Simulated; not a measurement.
Run report: BN, single-point calculation

The run: single-point calculation of BN (F-43m, 2 atoms in the cell). Method and program: DFT, LDA, plane waves, PAW, no spin polarisation.

The structure derives from a Materials Project entry. Figures and captions count atoms from 1; the log counts them from 0 in places.

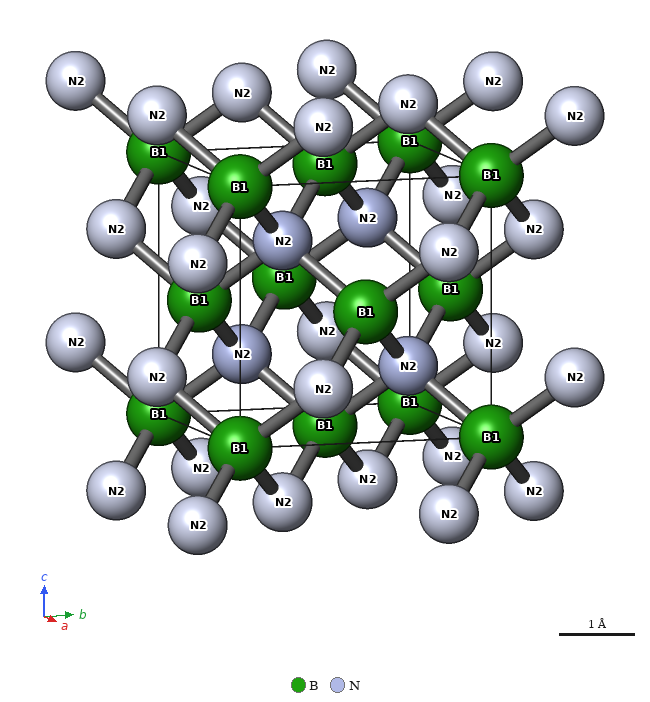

Figure 1. The input geometry (ball-and-stick view of the cell 4 times as large as that of the calculation, set on its symmetry axes, seen slightly off an axis; neighbours outside the cell are drawn fainter; atoms are numbered from 1 in the order of the input).

**Input**
```yaml
crystal:
  lattice:
    - [0.0, 1.7811056316, 1.7811056316]
    - [1.7811056316, 0.0, 1.7811056316]
    - [1.7811056316, 1.7811056316, 0.0]
  atoms:
    - { symbol: B, position: [0.0, 0.0, 0.0] }
    - { symbol: "N", position: [0.75, 0.75, 0.75] }
kpoints:
  mp_grid: { grid: [6, 6, 6] }
hamiltonian:
  xc: lda
scf:
  occupations: { method: tetrahedron }
output:
  forces: true
  eigenvalues: true
  stress: true
```

Run as:
```bash
dft run input.yaml --threads 1 --pin off --max-ram 3072MiB --backend cpu --events-out ev --progress --plain --runs-dir out
```

**Output**
```
Warning: output.forces, output.stress, relax.cell or npt_langevin: where a Kohn–Sham band that disperses or a degenerate level is filled in part under the method tetrahedron, the forces or the stress that this run publishes need not agree with its energy (scf.occupations.method in the input reference, under Limitations); prefer a smearing scheme for the forces or the stress
Engine: dft, x86_64-unknown-linux-gnu
Pseudopotentials: kind: paw
Pseudopotential: B, paw, valence charge 3, recommended cutoff 420 eV (normal), B.paw
Pseudopotential: N, paw, valence charge 5, recommended cutoff 420 eV (normal), N.paw
Functional definition: SPW92
  exchange = slater_x
  correlation = pw_c
Crystal: 2 atoms, lattice volume = 11.301 Å³
Basis set: ecut = 420 eV, 229 PW (Γ)
Bands: 8, of which v1, the nominal top of the filled ones, is band 4 counted from 1 (3 counted from 0)
Symmetry: 24 space group operations
Space group: F-43m (ITA 216), of the structure as read, at distance tolerance 2.2e-5 Å
k-points: 16 of 216 (time reversal used)
Non-local potential: B, projectors of the file, l = 0: 2, l = 1: 2, l = 2: 1
Non-local potential: N, projectors of the file, l = 0: 2, l = 1: 2, l = 2: 1
PAW form: soft (Blöchl's): semilocal exchange-correlation on the pseudo side does not see the compensation charge
PAW frozen core: B, regenerated for the run's functional, and the local potential with it (the file was generated under x = pbe(κ = 0.804, μ = 0.2195149727645171), c = pbe(β = 0.06672455060314922))
PAW frozen core: N, regenerated for the run's functional, and the local potential with it (the file was generated under x = pbe(κ = 0.804, μ = 0.2195149727645171), c = pbe(β = 0.06672455060314922))
PAW one-centre angular grid: B, 110 points (default); XC on 64 Gauss nodes
PAW one-centre angular grid: N, 110 points (default); XC on 64 Gauss nodes
Initial density: superposition of atomic densities (neutral atoms: chi_scale 0, normalization atom), corrected by the library's trained network
Initial wavefunctions: pseudopotential atomic-orbital guess
Functional: x = slater, c = lda
SCF iter   1: F=—  HF=-526.463107 eV  |F-HF|=—  |Δ(HF+E_count)|=         —  Δρ=8.14e-3  dr2=5.45e-3  ethr=1.77e-3  ⟨swp⟩=4.8  Hψ=827  notcnv=0
preconditioner: auto → none  [insulator: Δε(μ)=4.344 eV  Ē_g=20.461 eV  n_scr=0 (ndim 8)  ℏωp=31.2 eV  f_vac=0.000  ε∞_Penn≈3.3]
SCF iter   2: F=—  HF=-526.461575 eV  |F-HF|=—  |Δ(HF+E_count)|=   1.53e-3  Δρ=3.29e-3  dr2=4.41e-4  ethr=6.82e-5  ⟨swp⟩=2.1  Hψ=328  notcnv=0
SCF iter   3: F=—  HF=-526.461439 eV  |F-HF|=—  |Δ(HF+E_count)|=   1.36e-4  Δρ=1.41e-3  dr2=6.88e-5  ethr=5.51e-6  ⟨swp⟩=2.8  Hψ=245  notcnv=0
SCF iter   4: F=—  HF=-526.461419 eV  |F-HF|=—  |Δ(HF+E_count)|=   1.98e-5  Δρ=2.67e-4  dr2=2.41e-6  ethr=8.60e-7  ⟨swp⟩=2.0  Hψ=192  notcnv=0
SCF iter   5: F=-526.461418 eV  HF=-526.461418 eV  |F-HF|=3.56e-9  |Δ(HF+E_count)|=   5.79e-7  Δρ=2.10e-5  dr2=1.84e-8  ethr=1.25e-9  ⟨swp⟩=2.9  Hψ=515  notcnv=0
SCF 1 converged in 5 iterations: F = -526.461418 eV  dr2 = 1.84e-8
  greatest PAW one-centre occupation: 0.784 electrons in one spin orbital (limit 2), on the N atom at site 1 (counted from 0), in its partial waves of l = 0
```

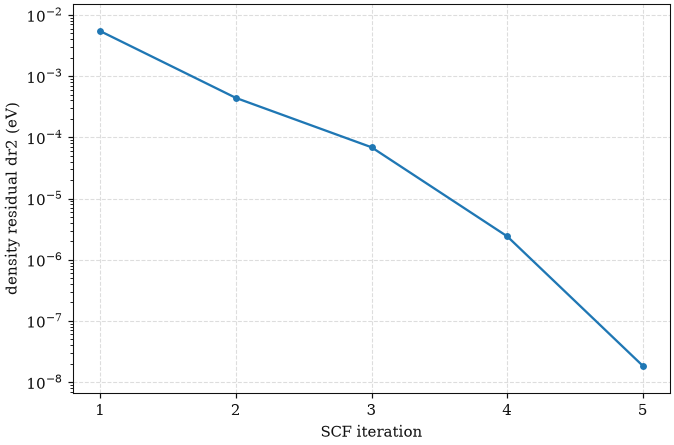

Figure 2. Convergence of the self-consistent field: density residual dr2 against the SCF iteration. The residual falls at every step.

```
SCF converged after 5 iterations
Stability not checked: this state was not tested for a lower state beside it, because cold or Methfessel-Paxton smearing, or corrected tetrahedra, fill the levels in a way that the test cannot read (fill_not_monotonic; see scf.lower_state_search)
Free energy (F): -526.461418 eV
Harris-Foulkes:  -526.461418 eV  (|F-HF|=3.56e-9)
Internal energy: -526.461418 eV  (E = F + TS)
E sigma→0 (E₀):  -526.461418 eV
Fermi energy:    11.650303 eV
--- Per-component energies (eV) ---
  E_band       = 28.791936
  E_kinetic    = 187.837988
  E_local      = -172.289681  (includes V_loc(G=0)·N_el)
  E_nonlocal   = 58.931216
  E_hartree    = 47.494591
  E_xc         = -93.220504
  E_vxc        = -116.399368  (∫ρ·V_xc dr)
  E_paw        = -191.645420  (= ΣΔE_a)
  E_vpaw       = -24.278420  (= ΣTr[D̂ρ^β])
  E_aug_tail   = 0.000099  (compensation charges beyond the density's cutoff)
  E_ewald      = -363.695585
  E_core_change = 0.125878  (= ΣΔE_core)
  E_smearing   = -0.000000  (= −TS)
  E_closure    = -0.000000  (closes the sum)
  Σ components = -526.461418   (vs F -526.461418, Δ=0.00e0)
--- Forces (eV/Å), atoms counted from 1 ---
  atom   1  B     -0.00000000     0.00000000     0.00000000
  atom   2  N      0.00000000     0.00000000     0.00000000
  max |Σ_I F_I| component: 6.66e-16 eV/Å
--- Stress (GPa, compression-positive) ---
        6.371738      -0.000000      -0.000000
       -0.000000       6.371738       0.000000
       -0.000000       0.000000       6.371738
  P = ⅓ Tr σ = 6.3717 GPa (63.717 kbar)
--- Band table (eV; the first three rows and the last of 16) ---
  k-point 0: bands = ["-8.9364", "11.6503", "11.6503", "11.6503", "20.5512", "20.5512", "20.5512", "22.7804"]
  k-point 1: bands = ["-8.2395", "8.5618", "10.9942", "10.9942", "21.2999", "21.5019", "21.5019", "24.4998"]
  k-point 2: bands = ["-6.2817", "3.5379", "10.0092", "10.0092", "22.1033", "22.4351", "22.4351", "26.5222"]
  k-point 15: bands = ["-2.7355", "3.2266", "5.1576", "5.1790", "19.4630", "23.9090", "27.1557", "28.9042"]
```

**Results in brief**

| quantity | value |
| --- | --- |
| outcome | converged |
| space group (tolerance 0.01 Å) | F-43m (216) |
| electrons treated | 8 |
| free energy | −526.4614 eV |
| Fermi energy | 11.650 eV |
| gap on the k-point mesh | 4.41 eV |
| pressure | 6.37 GPa |
| largest force (length of the vector) | under 0.001 eV/Å |
| hardware | 1 thread of Intel Xeon (Granite Rapids), 32 GiB of memory available, shared host |
| peak memory | 0.25 GiB |

**Remarks**

Settings chosen away from the usual ones: scf.occupations.method set to tetrahedron (from fixed); kpoints.mp_grid.grid set to [6, 6, 6] (from [12, 12, 12]); hamiltonian.xc set to lda (from pbesol); basis.ecutwfc removed. These settings are looser than, or depart from, a standard set-up, so the numbers are not reference values for this system.

Run time: the run behind this (2 atoms in its input) took 0.37 s of wall time on one thread of Intel Xeon 6975P-C (Granite Rapids). The machine was shared, so the time is rough. The program was a development build.
